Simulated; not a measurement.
# Energies of collinear orders in CdCr₂S₄

CdCr₂S₄ (space group Fd3̄m, No. 227), a = 10.217 Å. Several collinear patterns were run to self-consistency, and a Heisenberg model was made from the exchange couplings of one of them. Level: PBEsol+U, with U = 3.5 eV on Cr d.

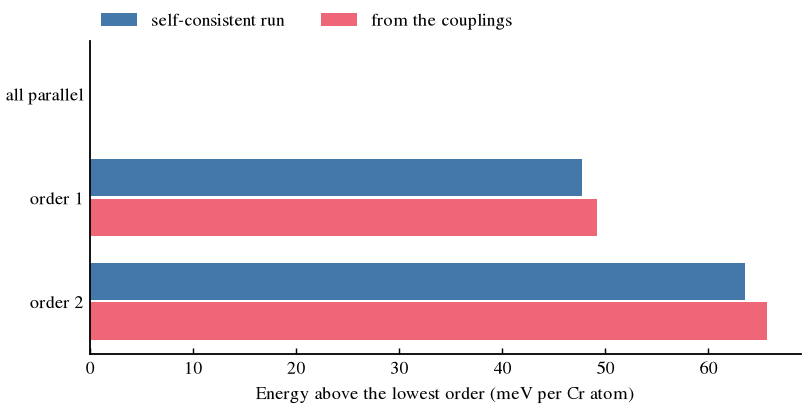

The table tells how many Cr neighbours at a given distance are antiparallel, on average over the atoms, for the strongest couplings that tell these orders apart (J in meV). Turning one neighbour from parallel to antiparallel adds 2J to the energy per atom.

| order | of 6 at 3.61 Å (J = 8.07) | of 12 at 8.08 Å (J = 0.07) | self-consistent (meV) | from couplings (meV) |
| --- | --- | --- | --- | --- |
| all parallel | 0 | 0 | 0.00 | 0.00 |
| order 1 | 3 | 6 | 47.8 | 49.3 |
| order 2 | 4 | 8 | 63.6 | 65.7 |

Of the three collinear orders, the one with all moments parallel is lowest. Order 2 costs the most, 63.6 meV. Other patterns weren't tried. The couplings were taken from small rotations of the moments in the lowest state alone, yet they place the other orders to within 2.12 meV. The measured Curie temperature is about 85 K (arXiv:0907.5087).

Unless a measurement is named, the values are calculated.

Wall times of the underlying runs (PBEsol+U, spin-polarised, Cr2CdS4, 14 atoms, k-mesh 6×6×6, cutoff 420 eV), all on 4 threads of Arm Neoverse V2, shared host:

| run | runs | wall time |
| --- | --- | --- |
| SCF | 3 | 16 to 64 s each |
| SCF, exchange couplings and bands, from a saved state | 1 | 18 min |

Each time is that of one step. Some steps read the files of earlier runs, which need not all be listed here.
